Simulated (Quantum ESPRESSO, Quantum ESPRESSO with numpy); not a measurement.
# Carriers in SnO2 (Cassiterite), part 5 of 5

How do electrons and holes move in SnO2 (Cassiterite)? Find the band edges, their curvature and the transport coefficients against doping.

Quantum ESPRESSO 7.5; DFT LDA, scalar-relativistic, plane waves, PseudoDojo norm-conserving pseudopotentials.

So far. Step 2 (A first look on a coarse mesh): The cell starts near rest (-0.3 GPa), and the mesh shows a gap of 1.13 eV. Step 5 (Effective masses): The refined gap is 1.126 eV, within a few meV of the value on the ground-state mesh.

## (6) Transport from the interpolated bands (continued)

Rigid bands, constant relaxation time; rows that the mesh does not resolve are left out; y agrees with x. Transport, by row, the first 40 of 44 rows:

| T (K) | doping (cm^-3, + holes) | mu - E_VBM (eV) | S x (uV/K) | S z (uV/K) | sigma/tau x (1/(Ω m s)) | sigma/tau z (1/(Ω m s)) | kappa_e/tau x (W/(m K s)) | kappa_e/tau z (W/(m K s)) | S² sigma/tau x (W/(m K² s)) | S² sigma/tau z (W/(m K² s)) | R_H, B along z (cm³/C) | Lorenz number (1e-8 V²/K²) | conductivity mass (m_e) | minority/majority carriers | mean S with tau ~ 1/DOS (uV/K) |
| --- | --- | --- | --- | --- | --- | --- | --- | --- | --- | --- | --- | --- | --- | --- | --- |
| 300 | -1.00e21 | 2.351 | -7.6 | -10.6 | 6.72e19 | 8.02e19 | 4.84e14 | 5.76e14 | 3.89e9 | 9.05e9 | -0.00619 | 2.4 | 0.394 | 1.40e-41 | -1.4 |
| 300 | -3.00e20 | 1.779 | -16.2 | -19.8 | 2.55e19 | 3.12e19 | 1.90e14 | 2.31e14 | 6.67e9 | 1.22e10 | -0.021 | 2.48 | 0.309 | 1.90e-31 | -6.7 |
| 300 | -1.00e20 | 1.477 | -29.9 | -31.2 | 1.03e19 | 1.25e19 | 7.51e13 | 8.68e13 | 9.18e9 | 1.22e10 | -0.0628 | 2.39 | 0.256 | 7.00e-26 | -12.3 |
| 300 | -3.00e18 | 1.147 | -195.2 | -197 | 4.01e17 | 4.49e17 | 2.34e12 | 2.63e12 | 1.53e10 | 1.74e10 | -2.09 | 1.95 | 0.203 | 8.00e-19 | -148.7 |
| 300 | -1.00e18 | 1.111 | -282.2 | -284.9 | 1.35e17 | 1.51e17 | 7.65e11 | 8.51e11 | 1.08e10 | 1.22e10 | -6.25 | 1.88 | 0.201 | 9.90e-18 | -229.7 |
| 300 | -1.00e17 | 1.048 | -476.8 | -480.1 | 1.36e16 | 1.51e16 | 7.57e10 | 8.37e10 | 3.10e9 | 3.48e9 | -62.4 | 1.85 | 0.199 | 1.10e-15 | -421.6 |
| 300 | 1.00e17 | 0.158 | 740.1 | 741.9 | 2.01e15 | 1.44e15 | 1.11e10 | 8.05e9 | 1.10e9 | 7.90e8 | 62.9 | 1.85 | 1.55 | 1.20e-15 | 686.4 |
| 300 | 1.00e18 | 0.0983 | 541.8 | 543.6 | 2.01e16 | 1.44e16 | 1.11e11 | 8.06e10 | 5.89e9 | 4.24e9 | 6.29 | 1.85 | 1.55 | 1.10e-17 | 488.2 |
| 300 | 3.00e18 | 0.0695 | 447.6 | 449.4 | 6.02e16 | 4.30e16 | 3.33e11 | 2.42e11 | 1.21e10 | 8.69e9 | 2.1 | 1.85 | 1.55 | 1.30e-18 | 394.1 |
| 300 | 1.00e19 | 0.037 | 345.3 | 347 | 2.00e17 | 1.43e17 | 1.11e12 | 8.10e11 | 2.38e10 | 1.72e10 | 0.629 | 1.87 | 1.56 | 1.10e-19 | 292.3 |
| 300 | 3.00e19 | 0.0049 | 254.6 | 256.3 | 5.94e17 | 4.26e17 | 3.37e12 | 2.45e12 | 3.85e10 | 2.80e10 | 0.21 | 1.9 | 1.57 | 1.00e-20 | 203.1 |
| 300 | 1.00e20 | -0.0387 | 163.4 | 165.1 | 1.92e18 | 1.38e18 | 1.15e13 | 8.38e12 | 5.12e10 | 3.77e10 | 0.0629 | 2 | 1.62 | 5.70e-22 | 115.8 |
| 300 | 3.00e20 | -0.0978 | 96.9 | 98.9 | 5.37e18 | 3.90e18 | 3.47e13 | 2.59e13 | 5.03e10 | 3.82e10 | 0.021 | 2.17 | 1.73 | 1.90e-23 | 55.9 |
| 300 | 1.00e21 | -0.2073 | 49.7 | 56.7 | 1.52e19 | 1.16e19 | 1.05e14 | 8.41e13 | 3.77e10 | 3.74e10 | 0.00629 | 2.33 | 2.01 | 8.40e-26 | 19.4 |
| 600 | -3.00e20 | 1.774 | -33.4 | -33.8 | 2.56e19 | 3.12e19 | 3.69e14 | 4.49e14 | 2.86e10 | 3.56e10 | -0.0209 | 2.4 | 0.308 | 5.90e-16 | -12.8 |
| 600 | -1.00e20 | 1.469 | -59.9 | -62.1 | 1.02e19 | 1.22e19 | 1.41e14 | 1.68e14 | 3.66e10 | 4.70e10 | -0.0627 | 2.3 | 0.259 | 6.50e-13 | -29.1 |
| 600 | -3.00e19 | 1.279 | -114.5 | -117.2 | 3.48e18 | 4.02e18 | 4.37e13 | 5.11e13 | 4.57e10 | 5.53e10 | -0.209 | 2.1 | 0.231 | 8.50e-11 | -76.4 |
| 600 | -1.00e19 | 1.176 | -187.4 | -189.9 | 1.23e18 | 1.40e18 | 1.43e13 | 1.66e13 | 4.31e10 | 5.05e10 | -0.627 | 1.96 | 0.219 | 1.90e-9 | -143.4 |
| 600 | -3.00e18 | 1.095 | -281.9 | -284.5 | 3.77e17 | 4.28e17 | 4.22e12 | 4.88e12 | 3.00e10 | 3.46e10 | -2.09 | 1.88 | 0.215 | 3.00e-8 | -232.8 |
| 600 | -1.00e18 | 1.033 | -373.7 | -376.4 | 1.27e17 | 1.43e17 | 1.40e12 | 1.61e12 | 1.77e10 | 2.03e10 | -6.27 | 1.86 | 0.213 | 3.00e-7 | -322.6 |
| 600 | -1.00e17 | 0.9119 | -570.8 | -573.5 | 1.27e16 | 1.44e16 | 1.40e11 | 1.61e11 | 4.14e9 | 4.73e9 | -62.7 | 1.85 | 0.213 | 3.10e-5 | -518.7 |
| 600 | 1.00e17 | 0.3752 | 837.3 | 844.4 | 1.78e15 | 1.31e15 | 2.04e10 | 1.73e10 | 1.24e9 | 9.32e8 | 63.8 | 1.99 | 1.74 | 3.10e-5 | 764.8 |
| 600 | 1.00e18 | 0.256 | 639.4 | 646.8 | 1.77e16 | 1.31e16 | 1.92e11 | 1.58e11 | 7.25e9 | 5.46e9 | 6.39 | 1.86 | 1.74 | 3.10e-7 | 578.3 |
| 600 | 3.00e18 | 0.199 | 544.9 | 552.3 | 5.32e16 | 3.92e16 | 5.75e11 | 4.75e11 | 1.58e10 | 1.19e10 | 2.13 | 1.86 | 1.74 | 3.40e-8 | 483.9 |
| 600 | 1.00e19 | 0.1359 | 441.7 | 449.1 | 1.77e17 | 1.30e17 | 1.92e12 | 1.58e12 | 3.45e10 | 2.63e10 | 0.639 | 1.86 | 1.75 | 3.10e-9 | 380.9 |
| 600 | 3.00e19 | 0.0768 | 348.5 | 356.1 | 5.28e17 | 3.89e17 | 5.75e12 | 4.77e12 | 6.41e10 | 4.94e10 | 0.213 | 1.88 | 1.76 | 3.20e-10 | 288 |
| 600 | 1.00e20 | 0.0068 | 249.7 | 257.9 | 1.72e18 | 1.28e18 | 1.91e13 | 1.60e13 | 1.08e11 | 8.51e10 | 0.0639 | 1.91 | 1.79 | 2.50e-11 | 190.4 |
| 600 | 3.00e20 | -0.0705 | 167.4 | 177.6 | 4.92e18 | 3.70e18 | 5.69e13 | 4.86e13 | 1.38e11 | 1.17e11 | 0.0213 | 2 | 1.87 | 1.90e-12 | 110.8 |
| 600 | 1.00e21 | -0.1906 | 95.2 | 111.5 | 1.42e19 | 1.14e19 | 1.78e14 | 1.62e14 | 1.29e11 | 1.42e11 | 0.00641 | 2.17 | 2.12 | 5.50e-14 | 44.1 |
| 900 | -3.00e20 | 1.766 | -50.1 | -50.1 | 2.54e19 | 3.10e19 | 5.37e14 | 6.49e14 | 6.36e10 | 7.79e10 | -0.0209 | 2.34 | 0.31 | 1.30e-10 | -20.1 |
| 900 | -1.00e20 | 1.456 | -88.1 | -90.5 | 1.00e19 | 1.20e19 | 1.98e14 | 2.36e14 | 7.77e10 | 9.81e10 | -0.063 | 2.19 | 0.264 | 2.10e-8 | -47.5 |
| 900 | -3.00e19 | 1.253 | -156.8 | -160 | 3.35e18 | 3.91e18 | 6.01e13 | 7.11e13 | 8.23e10 | 1.00e11 | -0.21 | 2.01 | 0.239 | 9.40e-7 | -109.7 |
| 900 | -1.00e19 | 1.131 | -237.9 | -241.2 | 1.17e18 | 1.35e18 | 1.99e13 | 2.34e13 | 6.60e10 | 7.83e10 | -0.63 | 1.91 | 0.23 | 1.40e-5 | -187.6 |
| 900 | -3.00e18 | 1.023 | -336.3 | -339.6 | 3.56e17 | 4.09e17 | 5.94e12 | 6.97e12 | 4.02e10 | 4.72e10 | -2.1 | 1.87 | 0.226 | 1.80e-4 | -283.8 |
| 900 | -1.00e18 | 0.9341 | -428.9 | -432.3 | 1.19e17 | 1.37e17 | 2.04e12 | 2.37e12 | 2.20e10 | 2.56e10 | -6.29 | 1.91 | 0.225 | 0.0017 | -376 |
| 900 | -1.00e17 | 0.7646 | -586.4 | -598.6 | 1.40e16 | 1.60e16 | 8.20e11 | 7.43e11 | 4.82e9 | 5.73e9 | -52.7 | 6.01 | - | 0.13 | -560.2 |
| 900 | 1.00e17 | 0.608 | 38.5 | -116.7 | 3.62e15 | 3.50e15 | 2.35e12 | 2.23e12 | 5370000 | 47600000 | -91.4 | 71.6 | - | 0.13 | -678.8 |
| 900 | 1.00e18 | 0.4402 | 677.7 | 684.1 | 1.57e16 | 1.23e16 | 7.81e11 | 8.56e11 | 7.23e9 | 5.77e9 | 5.75 | 6.13 | 1.93 | 0.0018 | 226.9 |
| 900 | 3.00e18 | 0.355 | 603.2 | 619.2 | 4.66e16 | 3.63e16 | 9.32e11 | 9.22e11 | 1.69e10 | 1.39e10 | 2.16 | 2.39 | 1.96 | 2.00e-4 | 479.7 |
| 900 | 1.00e19 | 0.2611 | 502.1 | 519.2 | 1.55e17 | 1.21e17 | 2.56e12 | 2.44e12 | 3.90e10 | 3.25e10 | 0.657 | 1.95 | 1.97 | 1.80e-5 | 429.5 |

Mean of the diagonal. The Seebeck coefficient by p-type doping:

| p-type doping (cm^-3) | 300 K (μV/K) | 600 K (μV/K) | 900 K (μV/K) |
| --- | --- | --- | --- |
| 1.0e17 | 741 | 840 | -13.2 |
| 1.0e18 | 542 | 642 | 680 |
| 3.0e18 | 448 | 547 | 608 |
| 1.0e19 | 346 | 444 | 508 |
| 3.0e19 | 255 | 351 | 414 |
| 1.0e20 | 164 | 252 | 314 |
| 3.0e20 | 97.5 | 171 | 227 |
| 1.0e21 | 52.1 | 101 | 146 |

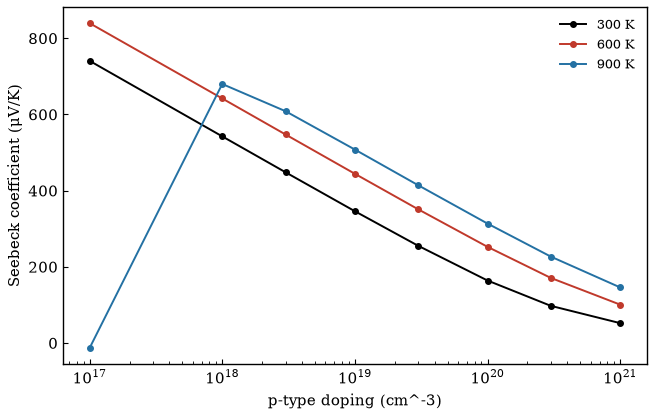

Seebeck coefficient, plotted against p-type doping.

The density of states has structure finer than the step of the table below, so its rows give means over 0.25 eV, whole bins alone (the curve runs from -1.5 to 2.62 eV). Peaks (eV: height): -1.240: 10.0, -1.100: 9.21, -0.840: 12.4.

Table of density of states by energy, zero at the valence-band maximum; means over each step:

| energy (eV) | density of states (states/eV/cell) |
| --- | --- |
| -1.25 | 8.09 |
| -1.00 | 7.99 |
| -0.75 | 8.53 |
| -0.50 | 2.13 |
| -0.25 | 0.748 |
| 0.00 | 0.115 |
| 0.25 | 0 |
| 0.50 | 0 |
| 0.75 | 0 |
| 1.00 | 6.0e-5 |
| 1.25 | 0.0158 |
| 1.50 | 0.0367 |
| 1.75 | 0.0578 |
| 2.00 | 0.0813 |
| 2.25 | 0.106 |

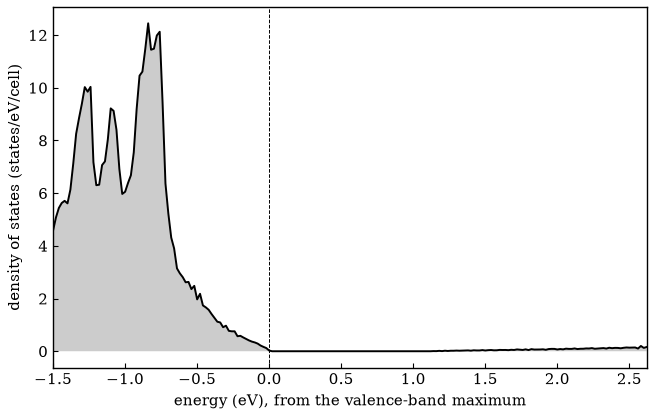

Density of states, plotted against energy.

The hot, lightly doped rows show conduction by both carriers. Its onset is set by the gap, which a semilocal level does not get right.

Settings: bands on 10×10×16 points, 1241 star functions (5 a point), sums on 60×60×90; no shift of the gap.

The thermal density-of-states mass of electrons, 0.19 mₑ, agrees with 0.20 mₑ from the curvature and the valley count.

## (7) Outcome

```yaml
gap: 1.126 eV, direct
valence_band_maximum: Γ
conduction_band_minimum: Γ
electron_masses_m: 0.18, 0.203, 0.203
hole_masses_m: 1.26, 1.26, 1.75
seebeck_coefficient_at_300_k_p_type_1e19_cm_minus3_x_y_z: 345, 345, 347 µV/K
```

In words: SnO2 (Cassiterite) has a direct gap of 1.13 eV at this level, from Γ to Γ, with conductivity masses of 0.20 mₑ (from the curvature) for electrons and 1.4 mₑ for holes. The conduction valley is nearly isotropic. At 1e20 cm⁻³ and 300 K the power factor over τ is larger for holes, by a factor of 4.6; equal relaxation times are assumed, which favours heavy bands. At low doping and high temperature, carriers excited across this gap cut the Seebeck coefficient and raise the Lorenz number. Between 1e17 and 1e18 cm⁻³ the Seebeck coefficient of holes falls by 198 µV/K, the (k/e) ln 10 = 198 µV/K a decade of a non-degenerate gas. The Lorenz number goes from 1.85 there (1.86 for one parabolic band at constant τ) to 2.33 at 1e21 cm⁻³, near the degenerate limit of 2.44, in 1e-8 V²/K². Semilocal functionals usually give gaps that are too small, and light masses that are too light along with them. Spin–orbit coupling is left out, which can shift and split bands of the heavier elements.

Comparison with the measured values:

| quantity | measured | LDA PseudoDojo norm-conserving, Quantum ESPRESSO |
| --- | --- | --- |
| band gap (least gap) (eV) | 3.6 | 1.13 (-2.47 eV) |

Measured values from pmc:9565917 (2022).

How well it matches: The band gap is off by -2.47 eV. Local and semilocal functionals usually give gaps below the measured ones. Spin-orbit coupling, left out here, can change the gap with such heavy elements. Zero-point and thermal motion shift the measured gap.

Wall times in the study that this comes from, which may hold more runs than are used here (Quantum ESPRESSO's pw.x, LDA, SnO2, 6 atoms, cutoff 84 Ry), all on 4 MPI ranks of Intel Xeon at 2.70GHz, shared host:

| run | k-mesh | dense mesh | wall time |
| --- | --- | --- | --- |
| SCF | 4×4×6 | – | 22 s |
| SCF | 6×6×8 | – | 57 s |
| states at fixed density | 10×10×16 | 10×10×16 | 1.8 min |
| bands at fixed density | – | – | 61 s |

Each time is that of one step. Some steps read the files of earlier runs, which need not all be listed here.

[Launcher and loader lines and one remark on files are left out of these logs.]

[Logs are printed without paths, hosts, clocks, repeated set-up lines and the standing remarks that a program may print on its own settings, such as how far it seeks lower states.]

[Hosts, paths, dates, database ids (printed as entryN), source tags and the programs' standing remarks are cut or masked in the printed files.]
